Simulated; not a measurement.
# Neighbours in TiSe, shell by shell

TiSe in the hexagonal space group P6₃/mmc, a = 3.353 Å and c = 6.757 Å. This is the relaxed structure, by PBE with D3(BJ) dispersion.

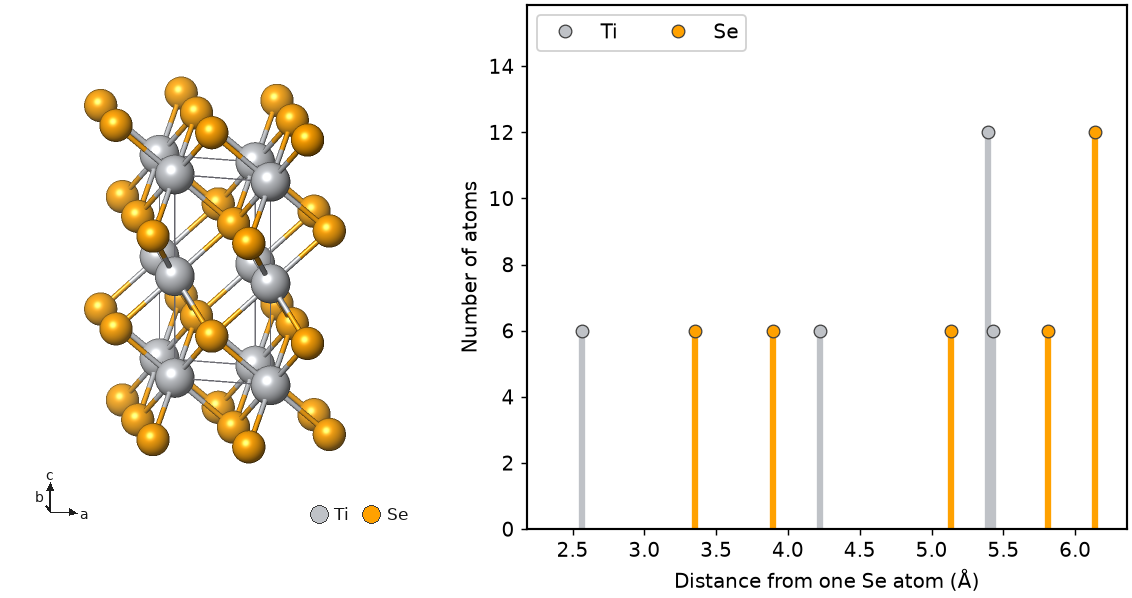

Counting outward from one Se, the atoms come in shells: 6 Ti at 2.57 Å, 6 Se at 3.35 Å, 6 Se at 3.89 Å and 6 Ti at 4.22 Å. A pair distribution function has its peaks at these distances, each broadened by the atoms' motion. The nearest other Se atoms lie 3.35 Å away, 1.31 times as far as the first shell.

```
distance (Å)  element  atoms
       2.569       Ti      6
       3.353       Se      6
       3.894       Se      6
       4.224       Ti      6
       5.139       Se      6
       5.394       Ti     12
       5.425       Ti      6
       5.808       Se      6
       6.136       Se     12
```

Measured cost: 19 s on 4 threads of Arm Neoverse N1, shared host (cell relaxation, PBE-D3(BJ), TiSe, 4 atoms, k-mesh 9×9×5, cutoff 420 eV).
